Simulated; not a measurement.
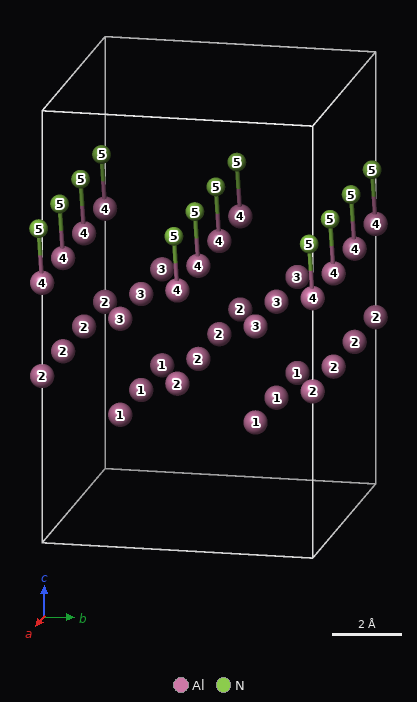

Figure 1. The starting structure (ball-and-stick view of the 3 × 2 repeat of the cell, with the vacuum cut short, seen slightly off an axis; atoms are numbered from 1 in the order of the input). An atom can appear more than once, as a periodic image.

## Al4N: geometry relaxation (part 1 of 2)

System: Al4N (slab, 5 atoms in the cell).
Method: DFT PBEsol, scalar-relativistic, plane waves, PAW, PAW set soft_1, no spin polarisation.

The structure derives from an entry of the Crystallography Open Database. The input holds or restrains some coordinates. Forces given for the steps count only the free coordinates. Figures and captions count atoms from 1; the log counts them from 0 in places.

## Input
```yaml
crystal:
  lattice:
    - [2.8390753335, 0.0, 0.0]
    - [0.0, 4.0150588412, 0.0]
    - [0.0, 0.0, 19.7163007569]
  atoms:
    - { symbol: Al, position: [0.5, 0.5, 0.2028778141] }
    - { symbol: Al, position: [0.0, 0.0, 0.2748759888] }
    - { symbol: Al, position: [0.5, 0.5, 0.3489712104] }
    - { symbol: Al, position: [0.0, 0.0, 0.4167262844] }
    - { symbol: "N", position: [0.1666666667, 0.0, 0.5054116939] }
basis:
  ecutwfc: 420
kpoints:
  mp_grid: { grid: [9, 7, 1] }
hamiltonian:
  xc: pbesol
  pseudopotentials: { kind: paw, paw: { folder: soft_1 } }
scf:
  occupations: { method: gaussian, width: 0.1 }
output:
  forces: true
  eigenvalues: true
  write_density: true
  write_potential: true
  elf: true
  volumetric_format: npy
relax:
  adjacent_minimum: "off"
  f_tol: 0.025
  max_steps: 16
  constraints: [{ sites: [0, 1, 2, 3] }, { sites: [4], fix: xy }]
efield:
  axis: 3
  dipole_correction: true
  ramp_width: 0.04
```

Hardware: 1 thread of Arm Neoverse V1, 24 GiB of memory available, shared host.

Launched with:
```bash
dft run input.yaml --threads 1 --pin off --max-ram 3072MiB --backend cpu --events-out ev --progress --plain --runs-dir out
```

## Log
```
Warning: [file] the record states the generating functional pbe (its physics header spells it `PBE`), which answers neither for hamiltonian.xc's functional nor for the pbesol family's — results may be inconsistent (PPs are generated against a specific XC)
Warning: [file] the record states the generating functional pbe (its physics header spells it `PBE`), which answers neither for hamiltonian.xc's functional nor for the pbesol family's — results may be inconsistent (PPs are generated against a specific XC)
Engine: dft, aarch64-unknown-linux-gnu
Pseudopotentials: kind: paw
Pseudopotential: Al, paw, valence charge 3, recommended cutoff 420 eV (normal), [file]
Pseudopotential: N, paw, valence charge 5, recommended cutoff 420 eV (normal), [file]
Functional definition: PBEsol
  exchange = pbesol_x
  correlation = pbesol_c
Crystal: 5 atoms, lattice volume = 224.747 Å³
Basis set: ecut = 420 eV, 4405 PW (Γ), exchange–correlation on 40×54×270 points (8 copies of the dense FFT grid, shifted against one another)
Bands: 14, of which v1, the nominal top of the filled ones, is band 9 counted from 1 (8 counted from 0)
Symmetry: 2 space group operations
Space group: Pm (ITA 6), of the structure as read, at distance tolerance 6.1e-5 Å
k-points: 20 of 63 (time reversal used)
Non-local potential: Al, projectors of the file, l = 0: 2, l = 1: 2, l = 2: 1
Non-local potential: N, projectors of the file, l = 0: 2, l = 1: 2, l = 2: 1
PAW form: soft (Blöchl's): semilocal exchange-correlation on the pseudo side does not see the compensation charge
PAW frozen core: Al, regenerated for the run's functional, and the local potential with it (the file was generated under x = pbe(κ = 0.804, μ = 0.2195149727645171), c = pbe(β = 0.06672455060314922))
PAW frozen core: N, regenerated for the run's functional, and the local potential with it (the file was generated under x = pbe(κ = 0.804, μ = 0.2195149727645171), c = pbe(β = 0.06672455060314922))
PAW one-centre angular grid: Al, 110 points (default); XC on 64 Gauss nodes
PAW one-centre angular grid: N, 110 points (default); XC on 64 Gauss nodes
Initial density: superposition of atomic densities (neutral atoms: chi_scale 0, normalization atom)
Initial wavefunctions: pseudopotential atomic-orbital guess
Functional: x = pbesol(κ = 0.804, μ = 0.12345679012345678), c = pbesol(β = 0.046)
SCF iter   1: F=—  HF=-2474.580307 eV  |F-HF|=—  |Δ(HF+E_count)|=         —  Δρ=6.74e-2  dr2=6.08e1  ethr=3.10e-3  p=-0.000 e·Å  D=-1.44e-6 V/Å  ΔV_dip=0.00 eV  dr2_dipole=2.69e1  V_vac-E_F(+/−)=7.65/7.65 eV  ⟨swp⟩=8.4  Hψ=2238  notcnv=0
efield: sawtooth ramp at fractional position 0.8341 (placed from the atoms, in the widest stretch of the axis that holds none; the zero of the levels goes with the place), width 0.0400; the density the first Hamiltonian is built on has a dipole p = -0.000 e·Å; the dipole correction subtracts the counter field D = -1.44e-6 V/Å, which shifts the + side's vacuum level by +0.00 eV against the − side's; the planar-averaged density in the ramp window peaks in size at 1.2e-6 e/Å³
preconditioner: auto → LDOS  [metal: Δε(μ)=0.010 eV  Ē_g=7.428 eV  σ=0.100 eV  W_gap=0.06  n_scr=20 (ndim 8)  ℏωp=10.2 eV  f_vac=0.494  D(μ)=3.81/eV (n_scr^D=20)  β→1.0]
SCF iter   2: F=—  HF=-2471.875367 eV  |F-HF|=—  |Δ(HF+E_count)|=    2.70e0  Δρ=5.65e-2  dr2=1.32e1  ethr=3.10e-3  p=-0.338 e·Å  D=-2.72e-1 V/Å  ΔV_dip=5.37 eV  dr2_dipole=4.80e0  V_vac-E_F(+/−)=8.34/2.97 eV  ⟨swp⟩=3.6  Hψ=814  notcnv=0  defer=19
SCF iter   3: F=—  HF=-2471.600694 eV  |F-HF|=—  |Δ(HF+E_count)|=   2.75e-1  Δρ=9.97e-3  dr2=3.37e-1  ethr=3.10e-3  p=-0.237 e·Å  D=-1.91e-1 V/Å  ΔV_dip=3.76 eV  dr2_dipole=1.28e-5  V_vac-E_F(+/−)=8.15/4.38 eV  ⟨swp⟩=2.6  Hψ=719  notcnv=0  defer=13
SCF iter   4: F=—  HF=-2471.611582 eV  |F-HF|=—  |Δ(HF+E_count)|=   1.09e-2  Δρ=2.89e-3  dr2=3.52e-2  ethr=1.98e-3  p=-0.279 e·Å  D=-2.25e-1 V/Å  ΔV_dip=4.43 eV  dr2_dipole=6.46e-3  V_vac-E_F(+/−)=8.29/3.86 eV  ⟨swp⟩=2.2  Hψ=420  notcnv=0  defer=13
SCF iter   5: F=—  HF=-2471.616028 eV  |F-HF|=—  |Δ(HF+E_count)|=   4.45e-3  Δρ=1.52e-3  dr2=1.13e-2  ethr=2.07e-4  p=-0.269 e·Å  D=-2.17e-1 V/Å  ΔV_dip=4.28 eV  dr2_dipole=2.03e-4  V_vac-E_F(+/−)=8.34/4.07 eV  ⟨swp⟩=2.9  Hψ=464  notcnv=0  defer=14
SCF iter   6: F=—  HF=-2471.616643 eV  |F-HF|=—  |Δ(HF+E_count)|=   6.15e-4  Δρ=4.25e-4  dr2=4.15e-4  ethr=6.63e-5  p=-0.274 e·Å  D=-2.20e-1 V/Å  ΔV_dip=4.35 eV  dr2_dipole=3.81e-5  V_vac-E_F(+/−)=8.36/4.02 eV  ⟨swp⟩=1.4  Hψ=384  notcnv=0  defer=15
SCF iter   7: F=—  HF=-2471.616938 eV  |F-HF|=—  |Δ(HF+E_count)|=   2.94e-4  Δρ=1.05e-4  dr2=5.56e-5  ethr=2.44e-6  p=-0.274 e·Å  D=-2.20e-1 V/Å  ΔV_dip=4.35 eV  dr2_dipole=1.85e-5  V_vac-E_F(+/−)=8.38/4.03 eV  ⟨swp⟩=2.4  Hψ=486  notcnv=0  defer=15
SCF iter   8: F=-2471.616964 eV  HF=-2471.616963 eV  |F-HF|=1.37e-6  |Δ(HF+E_count)|=   2.53e-5  Δρ=3.13e-5  dr2=2.80e-6  ethr=9.19e-8  p=-0.274 e·Å  D=-2.21e-1 V/Å  ΔV_dip=4.35 eV  dr2_dipole=2.96e-7  V_vac-E_F(+/−)=8.38/4.03 eV  ⟨swp⟩=22.0  Hψ=3412  notcnv=0
SCF 1 converged in 8 iterations: F = -2471.616964 eV  dr2 = 2.80e-6
  Residual-converged pass: ⟨swp⟩=1.1  Hψ=361  notcnv=0  max |occ|·‖R‖ = 6.9e-9 eV (tolerance 1.0e-8 eV)  dr2=2.80e-6  dr2_onsite=4.12e-8  max |Δocc| = 5.3e-11
  greatest PAW one-centre occupation: 0.845 electrons in one spin orbital (limit 2), on the N atom at site 4 (counted from 0), in its partial waves of l = 0
relax step   1: F+E_penalty+E_count = -2471.61696443 eV  Δ(F+E_penalty+E_count) = +0.000e0 eV  max|allowed force component| = 7.013e-1 eV/Å  Δτ_max = 0.0000 Å  (8 SCF iters, dr2 threshold 1.56e-5 eV, accepted)
Initial density: handed on by an earlier stage of this run
Initial wavefunctions: those handed on with the density
iter 1 solved again at ethr=3.90e-4 eV; its pass at ethr=3.10e-3 eV (dr2=6.63e-2 eV) is discarded
SCF iter   1: F=—  HF=-2471.629001 eV  |F-HF|=—  |Δ(HF+E_count)|=         —  Δρ=2.69e-3  dr2=6.58e-2  ethr=3.90e-4  p=-0.274 e·Å  D=-2.21e-1 V/Å  ΔV_dip=4.35 eV  dr2_dipole=2.27e-2  V_vac-E_F(+/−)=8.42/4.07 eV  ⟨swp⟩=1.0  Hψ=1040  notcnv=0  defer=6
efield: sawtooth ramp at fractional position 0.8341 (handed on by an earlier solve), width 0.0400; the density the first Hamiltonian is built on has a dipole p = -0.274 e·Å; the dipole correction subtracts the counter field D = -2.21e-1 V/Å, which shifts the + side's vacuum level by +4.35 eV against the − side's; the planar-averaged density in the ramp window peaks in size at 1.8e-6 e/Å³
preconditioner: auto → LDOS  [metal: Δε(μ)=0.060 eV  Ē_g=6.608 eV  σ=0.100 eV  W_gap=0.32  n_scr=20 (ndim 8)  ℏωp=10.2 eV  f_vac=0.512  D(μ)=2.15/eV (n_scr^D=8)  β→1.0]
SCF iter   2: F=—  HF=-2471.626925 eV  |F-HF|=—  |Δ(HF+E_count)|=   2.08e-3  Δρ=2.17e-3  dr2=5.26e-2  ethr=3.87e-4  p=-0.281 e·Å  D=-2.26e-1 V/Å  ΔV_dip=4.46 eV  dr2_dipole=2.14e-2  V_vac-E_F(+/−)=8.44/3.98 eV  ⟨swp⟩=1.1  Hψ=264  notcnv=0  defer=6
SCF iter   3: F=—  HF=-2471.626491 eV  |F-HF|=—  |Δ(HF+E_count)|=   4.34e-4  Δρ=2.79e-4  dr2=1.21e-4  ethr=3.10e-4  p=-0.276 e·Å  D=-2.22e-1 V/Å  ΔV_dip=4.38 eV  dr2_dipole=2.59e-5  V_vac-E_F(+/−)=8.42/4.04 eV  ⟨swp⟩=1.1  Hψ=264  notcnv=0  defer=6
SCF iter   4: F=—  HF=-2471.626681 eV  |F-HF|=—  |Δ(HF+E_count)|=   1.90e-4  Δρ=1.17e-4  dr2=4.80e-5  ethr=7.12e-7  p=-0.275 e·Å  D=-2.22e-1 V/Å  ΔV_dip=4.37 eV  dr2_dipole=2.32e-6  V_vac-E_F(+/−)=8.40/4.03 eV  ⟨swp⟩=3.7  Hψ=603  notcnv=0  defer=7
SCF iter   5: F=-2471.626709 eV  HF=-2471.626713 eV  |F-HF|=4.55e-6  |Δ(HF+E_count)|=   3.21e-5  Δρ=4.96e-5  dr2=1.40e-5  ethr=1.81e-7  p=-0.275 e·Å  D=-2.21e-1 V/Å  ΔV_dip=4.37 eV  dr2_dipole=6.53e-6  V_vac-E_F(+/−)=8.40/4.04 eV  ⟨swp⟩=18.6  Hψ=3004  notcnv=0
SCF 2 converged in 5 iterations: F = -2471.626709 eV  dr2 = 1.40e-5
relax step   2: F+E_penalty+E_count = -2471.62670866 eV  Δ(F+E_penalty+E_count) = -9.744e-3 eV  max|allowed force component| = 3.858e-1 eV/Å  Δτ_max = 0.0179 Å  (5 SCF iters, dr2 threshold 3.07e-5 eV, accepted)
iter 1 solved again at ethr=5.82e-4 eV; its pass at ethr=3.10e-3 eV (dr2=9.89e-2 eV) is discarded
SCF iter   1: F=—  HF=-2471.633930 eV  |F-HF|=—  |Δ(HF+E_count)|=         —  Δρ=3.29e-3  dr2=9.81e-2  ethr=5.82e-4  p=-0.275 e·Å  D=-2.21e-1 V/Å  ΔV_dip=4.37 eV  dr2_dipole=3.38e-2  V_vac-E_F(+/−)=8.45/4.09 eV  ⟨swp⟩=1.0  Hψ=1044  notcnv=0  defer=11
efield: sawtooth ramp at fractional position 0.8341 (handed on by an earlier solve), width 0.0400; the density the first Hamiltonian is built on has a dipole p = -0.275 e·Å; the dipole correction subtracts the counter field D = -2.21e-1 V/Å, which shifts the + side's vacuum level by +4.37 eV against the − side's; the planar-averaged density in the ramp window peaks in size at 2.2e-6 e/Å³
preconditioner: auto → LDOS  [metal: Δε(μ)=0.055 eV  Ē_g=6.624 eV  σ=0.100 eV  W_gap=0.29  n_scr=20 (ndim 8)  ℏωp=10.2 eV  f_vac=0.513  D(μ)=2.10/eV (n_scr^D=8)  β→1.0]
SCF iter   2: F=—  HF=-2471.631032 eV  |F-HF|=—  |Δ(HF+E_count)|=   2.90e-3  Δρ=2.66e-3  dr2=7.97e-2  ethr=5.77e-4  p=-0.284 e·Å  D=-2.29e-1 V/Å  ΔV_dip=4.51 eV  dr2_dipole=3.30e-2  V_vac-E_F(+/−)=8.48/3.97 eV  ⟨swp⟩=1.1  Hψ=264  notcnv=0  defer=11
SCF iter   3: F=—  HF=-2471.630179 eV  |F-HF|=—  |Δ(HF+E_count)|=   8.53e-4  Δρ=3.50e-4  dr2=2.68e-4  ethr=4.69e-4  p=-0.278 e·Å  D=-2.24e-1 V/Å  ΔV_dip=4.41 eV  dr2_dipole=9.01e-5  V_vac-E_F(+/−)=8.45/4.05 eV  ⟨swp⟩=1.1  Hψ=264  notcnv=0  defer=11
SCF iter   4: F=—  HF=-2471.630450 eV  |F-HF|=—  |Δ(HF+E_count)|=   2.71e-4  Δρ=1.47e-4  dr2=6.92e-5  ethr=1.57e-6  p=-0.276 e·Å  D=-2.23e-1 V/Å  ΔV_dip=4.39 eV  dr2_dipole=2.40e-6  V_vac-E_F(+/−)=8.43/4.05 eV  ⟨swp⟩=3.0  Hψ=562  notcnv=0  defer=11
SCF iter   5: F=—  HF=-2471.630496 eV  |F-HF|=—  |Δ(HF+E_count)|=   4.59e-5  Δρ=5.76e-5  dr2=1.55e-5  ethr=4.07e-7  p=-0.276 e·Å  D=-2.22e-1 V/Å  ΔV_dip=4.38 eV  dr2_dipole=6.98e-6  V_vac-E_F(+/−)=8.43/4.05 eV  ⟨swp⟩=1.6  Hψ=322  notcnv=0  defer=11
iter 6 did not close the SCF: its close was put off until two iterations running show no level that it waits for move by more than its bar (scf_convergence_deferred on its scf_iter line)
SCF iter   6: F=-2471.630511 eV  HF=-2471.630514 eV  |F-HF|=3.62e-6  |Δ(HF+E_count)|=   1.82e-5  Δρ=2.71e-5  dr2=4.44e-6  ethr=5.47e-8  p=-0.276 e·Å  D=-2.22e-1 V/Å  ΔV_dip=4.39 eV  dr2_dipole=2.55e-7  V_vac-E_F(+/−)=8.44/4.05 eV  ⟨swp⟩=18.1  Hψ=2891  notcnv=0
iter 7 did not close the SCF: its close was put off until two iterations running show no level that it waits for move by more than its bar (scf_convergence_deferred on its scf_iter line)
SCF iter   7: F=-2471.630515 eV  HF=-2471.630514 eV  |F-HF|=1.17e-7  |Δ(HF+E_count)|=   2.43e-7  Δρ=6.85e-6  dr2=9.44e-8  ethr=2.61e-8  p=-0.276 e·Å  D=-2.22e-1 V/Å  ΔV_dip=4.39 eV  dr2_dipole=3.26e-9  V_vac-E_F(+/−)=8.44/4.05 eV  ⟨swp⟩=11.4  Hψ=2223  notcnv=0
SCF iter   8: F=-2471.630515 eV  HF=-2471.630515 eV  |F-HF|=1.05e-8  |Δ(HF+E_count)|=   1.46e-7  Δρ=1.46e-6  dr2=8.90e-9  ethr=5.55e-10  p=-0.276 e·Å  D=-2.22e-1 V/Å  ΔV_dip=4.39 eV  dr2_dipole=1.69e-9  V_vac-E_F(+/−)=8.44/4.05 eV  ⟨swp⟩=9.7  Hψ=2110  notcnv=0
SCF 3 converged in 8 iterations: F = -2471.630515 eV  dr2 = 8.90e-9
relax step   3: F+E_penalty+E_count = -2471.63051464 eV  Δ(F+E_penalty+E_count) = -3.806e-3 eV  max|allowed force component| = 3.351e-2 eV/Å  Δτ_max = 0.0212 Å  (8 SCF iters, dr2 threshold 9.30e-6 eV, accepted)
SCF iter   1: F=—  HF=-2471.630564 eV  |F-HF|=—  |Δ(HF+E_count)|=         —  Δρ=2.57e-4  dr2=5.84e-4  ethr=3.43e-5  p=-0.276 e·Å  D=-2.22e-1 V/Å  ΔV_dip=4.39 eV  dr2_dipole=1.99e-4  V_vac-E_F(+/−)=8.43/4.05 eV  ⟨swp⟩=1.0  Hψ=600  notcnv=0
efield: sawtooth ramp at fractional position 0.8341 (handed on by an earlier solve), width 0.0400; the density the first Hamiltonian is built on has a dipole p = -0.276 e·Å; the dipole correction subtracts the counter field D = -2.22e-1 V/Å, which shifts the + side's vacuum level by +4.39 eV against the − side's; the planar-averaged density in the ramp window peaks in size at 2.0e-6 e/Å³
preconditioner: auto → LDOS  [metal: Δε(μ)=0.046 eV  Ē_g=6.608 eV  σ=0.100 eV  W_gap=0.25  n_scr=20 (ndim 8)  ℏωp=10.2 eV  f_vac=0.513  D(μ)=2.29/eV (n_scr^D=8)  β→1.0]
SCF iter   2: F=—  HF=-2471.630519 eV  |F-HF|=—  |Δ(HF+E_count)|=   4.53e-5  Δρ=1.97e-4  dr2=3.76e-4  ethr=3.43e-6  p=-0.276 e·Å  D=-2.22e-1 V/Å  ΔV_dip=4.38 eV  dr2_dipole=1.46e-4  V_vac-E_F(+/−)=8.43/4.05 eV  ⟨swp⟩=1.0  Hψ=440  notcnv=0
SCF iter   3: F=—  HF=-2471.630543 eV  |F-HF|=—  |Δ(HF+E_count)|=   2.43e-5  Δρ=6.24e-5  dr2=3.41e-5  ethr=2.21e-6  p=-0.276 e·Å  D=-2.22e-1 V/Å  ΔV_dip=4.38 eV  dr2_dipole=1.18e-5  V_vac-E_F(+/−)=8.43/4.05 eV  ⟨swp⟩=1.0  Hψ=262  notcnv=0
SCF iter   4: F=—  HF=-2471.630541 eV  |F-HF|=—  |Δ(HF+E_count)|=   2.39e-6  Δρ=1.38e-5  dr2=1.84e-6  ethr=2.00e-7  p=-0.276 e·Å  D=-2.22e-1 V/Å  ΔV_dip=4.38 eV  dr2_dipole=5.25e-7  V_vac-E_F(+/−)=8.43/4.05 eV  ⟨swp⟩=2.3  Hψ=378  notcnv=0
SCF iter   5: F=—  HF=-2471.630542 eV  |F-HF|=—  |Δ(HF+E_count)|=   7.21e-7  Δρ=5.15e-6  dr2=1.76e-7  ethr=1.08e-8  p=-0.276 e·Å  D=-2.22e-1 V/Å  ΔV_dip=4.38 eV  dr2_dipole=6.57e-8  V_vac-E_F(+/−)=8.43/4.05 eV  ⟨swp⟩=1.6  Hψ=344  notcnv=0
SCF iter   6: F=-2471.630542 eV  HF=-2471.630542 eV  |F-HF|=1.20e-8  |Δ(HF+E_count)|=   3.79e-7  Δρ=9.43e-7  dr2=1.90e-9  ethr=5.88e-10  p=-0.276 e·Å  D=-2.22e-1 V/Å  ΔV_dip=4.38 eV  dr2_dipole=7.11e-12  V_vac-E_F(+/−)=8.43/4.05 eV  ⟨swp⟩=12.6  Hψ=2130  notcnv=0
SCF 4 converged in 6 iterations: F = -2471.630542 eV  dr2 = 1.90e-9
relax step   4: F+E_penalty+E_count = -2471.63054190 eV  Δ(F+E_penalty+E_count) = -2.726e-5 eV  max|allowed force component| = 1.344e-4 eV/Å  Δτ_max = 0.0016 Å  (6 SCF iters, accepted)
```

Run time: the PBEsol relaxation behind this (5 atoms in its input) took 38 s on one thread of Arm Neoverse V1. The machine was shared with other jobs. The program was a development build.
